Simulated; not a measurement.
GdY₃: single-point calculation

GdY₃ (I4/mmm, 4 atoms in the cell), computed with DFT LDA+U, scalar-relativistic, plane waves, PAW, Ueff = 6 eV on Gd f, spin-polarised.

The structure derives from a Materials Project entry. It belongs to a series of runs on one base structure; here: coarse mesh, to find the state of the open shells. Figures and captions count atoms from 1; the log counts them from 0 in places.

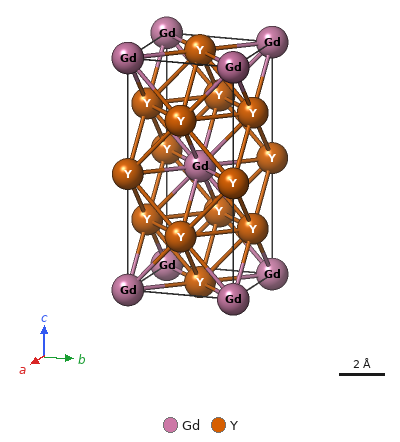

*The structure as given in the input (ball-and-stick view of the cell 2 times as large as that of the calculation, set on its symmetry axes, seen slightly off an axis). An atom can appear more than once, as a periodic image.*

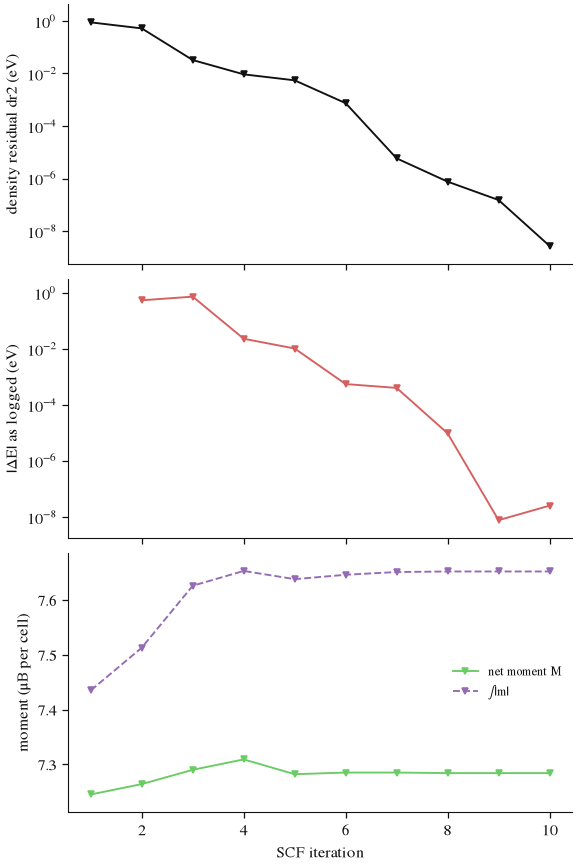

*Convergence of the self-consistent field: density residual dr2, size of the energy change and magnetic moment against the SCF iteration.*

The residual falls at every step. The net moment stays at 7.3 μB per cell.

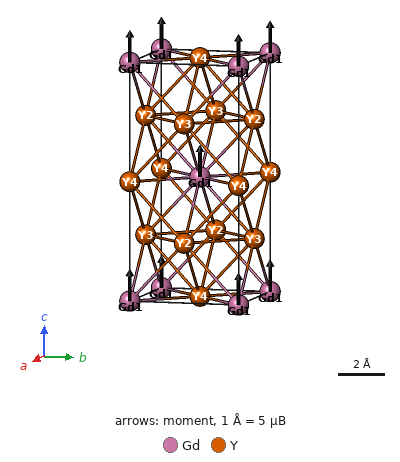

*Magnetic moments of the sites as black arrows (ball-and-stick view of the cell 2 times as large as that of the calculation, set on its symmetry axes, seen slightly off an axis; atoms are numbered from 1 in the order of the input); small moments hardly show. The run is collinear, so the axis drawn is arbitrary.*

Site moments: Gd1 (7.28 μB). They are counted near the atoms and needn't add up to the moment of the cell.

These pictures come from the run below.

### Input file
```yaml
crystal:
  lattice:
    - [-2.514767902, 2.514767902, 5.3451877156]
    - [2.514767902, -2.514767902, 5.3451877156]
    - [2.514767902, 2.514767902, -5.3451877156]
  atoms:
    - { symbol: Gd, position: [0.0, 0.0, 0.0], spin: 7.0 }
    - { symbol: "Y", position: [0.75, 0.25, 0.5] }
    - { symbol: "Y", position: [0.25, 0.75, 0.5] }
    - { symbol: "Y", position: [0.5, 0.5, 0.0] }
basis:
  ecutwfc: 420
  ecutrho_ratio: 4
kpoints:
  mp_grid: { grid: [4, 4, 4] }
hamiltonian:
  xc: lda
  hubbard: { sites: [{ species: Gd, l: f, u_eff: 6.0 }] }
scf:
  occupations: { method: gaussian, width: 0.05 }
output:
  forces: true
  stress: true
  eigenvalues: true
  populations: true
  hubbard: { sites: [{ species: Gd, l: f }] }
magnetization:
  spin_polarized: true
```

Command:
```bash
dft run input.yaml --threads 4 --pin off --max-ram 9216MiB --backend cpu --events-out ev --progress --plain --runs-dir out
```

### Output
```
Gd: projections on atomic orbitals take those of the free atom [Kr 4d10] 4f7 5s2 5p6 5d1 6s2, of charge +0.00 (hamiltonian.pseudopotentials.projection_atoms); the dataset's partial waves leave at most 2.5e-4 of an orbital's norm unspanned inside its sphere
Y: projections on atomic orbitals take those of the free atom [Ar 3d10] 4s2 4p6 4d1 5s2, of charge +0.00 (hamiltonian.pseudopotentials.projection_atoms); the dataset's partial waves leave at most 3.7e-6 of an orbital's norm unspanned inside its sphere
Engine: dft, aarch64-unknown-linux-gnu
Pseudopotentials: kind: paw
Pseudopotential: Gd, paw, valence charge 18, recommended cutoff 420 eV (normal), Gd.paw
Pseudopotential: Y, paw, valence charge 11, recommended cutoff 420 eV (normal), Y.paw
Functional definition: SPW92
  exchange = slater_x
  correlation = pw_c
Crystal: 4 atoms, lattice volume = 135.213 Å³
Basis set: ecut = 420 eV, 2629 PW (Γ)
Bands: 35, of which v1, the nominal top of the filled ones, is band 26 counted from 1 (25 counted from 0)
Symmetry: 16 space group operations
Space group: I4/mmm (ITA 139), of the structure as read, at distance tolerance 5.1e-5 Å
Magnetic group: BNS 139.531 (UNI 1191), of the structure as read, at distance tolerance 5.1e-5 Å
k-points: 13 of 64
Non-local potential: Gd, projectors of the file, l = 0: 3, l = 1: 2, l = 2: 2, l = 3: 3
Non-local potential: Y, projectors of the file, l = 0: 3, l = 1: 2, l = 2: 2, l = 3: 1
PAW form: soft (Blöchl's): semilocal exchange-correlation on the pseudo side does not see the compensation charge
PAW frozen core: Gd, regenerated for the run's functional, and the local potential with it (the file was generated under x = pbe(κ = 0.804, μ = 0.2195149727645171), c = pbe(β = 0.06672455060314922))
PAW frozen core: Y, regenerated for the run's functional, and the local potential with it (the file was generated under x = pbe(κ = 0.804, μ = 0.2195149727645171), c = pbe(β = 0.06672455060314922))
PAW one-centre angular grid: Gd, 590 points (default); XC on 64 Gauss nodes
PAW one-centre angular grid: Y, 590 points (default); XC on 64 Gauss nodes
Initial density: superposition of atomic densities (chi_scale 0.1, normalization cell)
Starting moments: Σ|m| = 7 μB on 1 of 4 sites
Initial wavefunctions: pseudopotential atomic-orbital guess
Functional: x = slater, c = lda
iter 1 solved again at ethr=1.72e-3 eV; its pass at ethr=3.10e-3 eV (dr2=8.75e-1 eV) is discarded
SCF iter   1: F=—  HF=-20361.788457 eV  |F-HF|=—  |Δ(HF+E_count)|=         —  Δρ=2.78e-2 (↑7.13e-3 ↓2.78e-2)  dr2=8.82e-1  dr2_m=3.29e-1  M=7.245 μB ∫|m|=7.435 μB  β_m=0.30  ethr=1.72e-3  ⟨swp⟩=1.0  Hψ=4646  notcnv=0
Mixer restart at iter 1: flushing history
preconditioner: auto → Kerker (q_TF=auto, 2.319 Å⁻¹)  [metal: Δε(μ)=0.032 eV  Ē_g=6.157 eV  σ=0.050 eV  W_gap=0.35  n_scr=30 (ndim 8)  ℏωp=13.9 eV  f_vac=0.000  D(μ)=6.27/eV (n_scr^D=60)]
spin=Collinear: Kerker preconditioning applied to the charge; magnetization (m = ρ↑ − ρ↓) channel mixes plain (no charge-response kernel on spin).
SCF iter   2: F=—  HF=-20362.323309 eV  |F-HF|=—  |Δ(HF+E_count)|=   5.35e-1  Δρ=2.22e-2 (↑6.93e-3 ↓2.22e-2)  dr2=5.20e-1  dr2_m=2.33e-1  M=7.264 μB ∫|m|=7.513 μB  β_m=0.49  ethr=1.72e-3  ⟨swp⟩=2.2  Hψ=1700  notcnv=0  defer=40
SCF iter   3: F=—  HF=-20363.044322 eV  |F-HF|=—  |Δ(HF+E_count)|=   7.21e-1  Δρ=2.33e-3 (↑2.33e-3 ↓2.30e-3)  dr2=3.24e-2  dr2_m=3.17e-4  M=7.290 μB ∫|m|=7.626 μB  β_m=0.53  ethr=1.02e-3  ⟨swp⟩=3.2  Hψ=2038  notcnv=0  defer=62
SCF iter   4: F=—  HF=-20363.021666 eV  |F-HF|=—  |Δ(HF+E_count)|=   2.27e-2  Δρ=1.61e-3 (↑1.05e-3 ↓1.61e-3)  dr2=9.26e-3  dr2_m=1.15e-3  M=7.309 μB ∫|m|=7.653 μB  β_m=0.77  ethr=6.36e-5  ⟨swp⟩=3.5  Hψ=1968  notcnv=0  defer=68
SCF iter   5: F=—  HF=-20363.031861 eV  |F-HF|=—  |Δ(HF+E_count)|=   1.02e-2  Δρ=1.23e-3 (↑4.91e-4 ↓1.23e-3)  dr2=5.48e-3  dr2_m=4.66e-4  M=7.282 μB ∫|m|=7.638 μB  β_m=0.71  ethr=1.82e-5  ⟨swp⟩=2.7  Hψ=1773  notcnv=0  defer=70
SCF iter   6: F=—  HF=-20363.032410 eV  |F-HF|=—  |Δ(HF+E_count)|=   5.49e-4  Δρ=4.53e-4 (↑2.62e-4 ↓4.53e-4)  dr2=7.39e-4  dr2_m=1.05e-4  M=7.285 μB ∫|m|=7.646 μB  β_m=0.86  ethr=1.07e-5  ⟨swp⟩=2.2  Hψ=1683  notcnv=0  defer=74
SCF iter   7: F=—  HF=-20363.032812 eV  |F-HF|=—  |Δ(HF+E_count)|=   4.01e-4  Δρ=5.61e-5 (↑2.57e-5 ↓5.61e-5)  dr2=5.86e-6  dr2_m=1.14e-6  M=7.285 μB ∫|m|=7.651 μB  β_m=0.93  ethr=1.45e-6  ⟨swp⟩=2.2  Hψ=1485  notcnv=0  defer=74
SCF iter   8: F=—  HF=-20363.032821 eV  |F-HF|=—  |Δ(HF+E_count)|=   9.62e-6  Δρ=1.04e-5 (↑1.04e-5 ↓8.63e-6)  dr2=7.61e-7  dr2_m=4.52e-8  M=7.284 μB ∫|m|=7.652 μB  β_m=0.96  ethr=1.15e-8  ⟨swp⟩=2.3  Hψ=1578  notcnv=0  defer=74
SCF iter   9: F=—  HF=-20363.032821 eV  |F-HF|=—  |Δ(HF+E_count)|=   7.67e-9  Δρ=5.31e-6 (↑3.29e-6 ↓5.31e-6)  dr2=1.52e-7  dr2_m=9.40e-9  M=7.284 μB ∫|m|=7.652 μB  β_m=0.98  ethr=1.49e-9  ⟨swp⟩=2.3  Hψ=1355  notcnv=0  defer=74
SCF iter  10: F=-20363.032821 eV  HF=-20363.032821 eV  |F-HF|=1.26e-9  |Δ(HF+E_count)|=   2.53e-8  Δρ=7.01e-7 (↑7.01e-7 ↓4.85e-7)  dr2=2.72e-9  dr2_m=7.64e-11  M=7.284 μB ∫|m|=7.652 μB  ethr=1.96e-10  ⟨swp⟩=11.5  Hψ=4424  notcnv=0
SCF 1 converged in 10 iterations: F = -20363.032821 eV  dr2 = 2.72e-9
  greatest PAW one-centre occupation: 0.998 electrons in one spin orbital (limit 2), on the Gd atom at site 0 (counted from 0), in its partial waves of l = 0
SCF converged after 10 iterations
Magnetization: 7.2837 μB (29.1418 up, 21.8582 down)
Absolute magnetization: 7.6524 μB (∫|ρ↑−ρ↓|, with the PAW one-centre terms)
Spin contamination: 0.0716 ħ² per cell (⟨S²⟩ above its minimum at these occupations)
Per-site moments (μB) at R_I (Å): [(7.2751391822326745, 1.4670227852069355), (-0.04016122483466745, 1.4670227852069355), (-0.040161224834667365, 1.4670227852069355), (-0.009093343361652965, 1.4670227852069355)]
Free energy (F): -20363.032821 eV
Harris-Foulkes:  -20363.032821 eV  (|F-HF|=1.26e-9)
Internal energy: -20363.026034 eV  (E = F + TS)
E sigma→0 (E₀):  -20363.029428 eV
Entropy (-TS):   -0.006787 eV (-1.697 meV/atom)
Fermi energy:    9.578132 eV
--- Per-component energies (eV) ---
  E_band       = -466.731270
  E_kinetic    = 1315.817983
  E_local      = -4257.324122  (includes V_loc(G=0)·N_el)
  E_nonlocal   = 455.335417
  E_hartree    = 1580.457025
  E_xc         = -743.177945
  E_vxc        = -843.807044  (∫ρ·V_xc dr)
  E_hubbard    = 0.031946  (on-site DFT+U / exact-exchange correction)
  E_vhub       = -20.947881  (the Hubbard potential's part of the band-sum identity)
  E_paw        = -14417.310973  (= ΣΔE_a)
  E_vpaw       = -276.718366  (= ΣTr[D̂ρ^β])
  E_aug_tail   = 0.000005  (compensation charges beyond the density's cutoff)
  E_ewald      = -4299.123161
  E_core_change = 2.267791  (= ΣΔE_core)
  E_smearing   = -0.006787  (= −TS)
  E_closure    = -0.000000  (closes the sum)
  Σ components = -20363.032821   (vs F -20363.032821, Δ=0.00e0)
--- Forces (eV/Å), atoms counted from 1 ---
  atom   1  Gd     0.00000000     0.00000000     0.00000000
  atom   2  Y      0.00000000     0.00000000     0.00000000
  atom   3  Y      0.00000000     0.00000000     0.00000000
  atom   4  Y     -0.00000000     0.00000000     0.00000000
  max |Σ_I F_I| component: 6.31e-30 eV/Å
--- Stress (GPa, compression-positive) ---
       -4.559846       0.000000       0.000000
        0.000000      -4.559846       0.000000
        0.000000       0.000000      -6.175814
  P = ⅓ Tr σ = -5.0985 GPa (-50.985 kbar)
--- Band table (eV; the first three rows and the last of 26) ---
  k-point 0 ↑: bands = ["-35.8441", "-33.0918", "-33.0412", "-33.0297", "-13.4071", "-13.3238", "-13.3238", "-13.2305", "-13.2305", "-13.0997", "-13.0584", "-13.0417", "-13.0417", "-12.9002", "-12.8819", "-12.8819", "1.3574", "1.3574", "1.3589", "1.3605", "1.3608", "1.3654", "1.3654", "4.8186", "7.6923", "8.5347", "8.6399", "8.7696", "9.6427", "9.6427", "9.8829", "9.8829", "10.8166", "11.1545", "11.3124"]
  k-point 1 ↑: bands = ["-35.8437", "-33.0775", "-33.0437", "-33.0415", "-13.4034", "-13.3640", "-13.2932", "-13.2364", "-13.1233", "-13.0752", "-13.0692", "-13.0338", "-13.0235", "-12.9975", "-12.9500", "-12.8890", "1.3558", "1.3583", "1.3601", "1.3613", "1.3621", "1.3626", "1.3628", "5.8100", "8.3839", "8.4569", "8.5169", "9.1095", "9.2377", "9.3712", "10.0906", "10.3424", "10.4649", "10.5037", "11.1171"]
  k-point 2 ↑: bands = ["-35.8435", "-33.0555", "-33.0535", "-33.0534", "-13.4676", "-13.4200", "-13.3683", "-13.2726", "-13.1462", "-13.0915", "-12.9920", "-12.9865", "-12.9505", "-12.9461", "-12.9149", "-12.9147", "1.3578", "1.3588", "1.3591", "1.3600", "1.3603", "1.3633", "1.3638", "7.4753", "7.4888", "7.9065", "8.0765", "9.4500", "9.6924", "9.9542", "10.1825", "10.2007", "10.2609", "10.6379", "10.7828"]
  k-point 12 ↓: bands = ["-33.0953", "-33.0638", "-33.0470", "-32.8209", "-13.3071", "-13.3071", "-13.1416", "-13.1011", "-13.0638", "-13.0638", "-13.0638", "-12.9702", "-12.9702", "-10.9217", "-10.9113", "-10.9113", "6.5737", "6.6161", "7.9102", "7.9246", "8.7228", "8.7228", "9.5885", "9.8056", "10.8793", "11.0911", "11.8871", "11.8871", "12.2033", "12.2033", "12.3970", "12.4733", "12.5432", "12.5667", "12.5667"]
Occupation matrices written to [file]
--- Löwdin populations: 4 sites ---
  site symbol       q [e]    m [muB]
     0     Gd     18.1511     7.4562
     1      Y     10.8885    -0.0709
     2      Y     10.8885    -0.0709
     3      Y     10.8816    -0.0274
  spilling = 0.003731 (of n_electrons = 51.000000)
--- Occupation matrices: 1 shell (run DFT+U table (all-electron-ortho-atomic); ε = 1.09e-4) ---
  Gd0 f_4F: site group D4h (4/mmm)
  Gd0 f_4F up     Tr n = 6.9966  λ = 0.999 0.999 0.999 1.000 1.000 1.000 1.000  [7× z3 0.14 (T1u 0.43) Eu(0.57)]
  Gd0 f_4F dn     Tr n = 0.0073  λ = 0.000 0.000 0.000 0.001 0.001 0.001 0.002  [3× z(x2-y2) 0.33 (T2u 1.00) Eu(0.67) | 3× z3 0.33 (T1u 1.00) Eu(0.67) | xyz 1.00 (A2u 1.00) B1u(1.00)]
  Tr n, λ and their labels are of the run-group-symmetrised matrices; stabiliser: 16 of 32 elements of G0×{1,Θ} (closed), max defect 2.7e-15 at τ = 2.3e-5
```

### File populations.tsv
```
# site	symbol	l	j	q_up	q_dn
# orbitals = lowdin
# n_electrons = 51.000000
# spilling = 0.003731
# projection_atom_Gd: [Kr 4d10] 4f7 5s2 5p6 5d1 6s2
# projection_atom_Y: [Ar 3d10] 4s2 4p6 4d1 5s2
0	Gd	0_5S	-	0.982269	0.985028
0	Gd	0_6S	-	0.427255	0.398092
0	Gd	1_5P	-	2.983889	2.976287
0	Gd	2_5D	-	1.412525	0.979656
0	Gd	3_4F	-	6.997721	0.008377
1	Y	0_4S	-	0.983313	0.983049
1	Y	0_5S	-	0.405631	0.417385
1	Y	1_4P	-	2.985721	2.984622
1	Y	2_4D	-	1.034141	1.094656
2	Y	0_4S	-	0.983313	0.983049
2	Y	0_5S	-	0.405631	0.417385
2	Y	1_4P	-	2.985721	2.984622
2	Y	2_4D	-	1.034141	1.094656
3	Y	0_4S	-	0.983253	0.982774
3	Y	0_5S	-	0.404375	0.415802
3	Y	1_4P	-	2.985279	2.984199
3	Y	2_4D	-	1.054176	1.071744
```

### Summary

- outcome: converged
- space group (tolerance 0.01 Å): I4/mmm (139)
- electrons treated: 51
- free energy: −20363.0328 eV
- Fermi energy: 9.578 eV
- gap on the k-point mesh: none (metallic)
- net moment of the cell: 7.28 μB
- integrated absolute moment: 7.65 μB
- pressure: −5.10 GPa
- largest force (length of the vector): under 0.001 eV/Å
- hardware: 4 threads of Arm Neoverse V2, 24 GiB of memory available, shared host
- wall time: 3.5 s (CPU time 12 s)
- peak memory: 0.6 GiB

### Notes

DFT+U on an f shell has many self-consistent states, and spin–orbit coupling is left out here. The cell is under a tension of 5.1 GPa at this level, so it is not at its equilibrium volume.
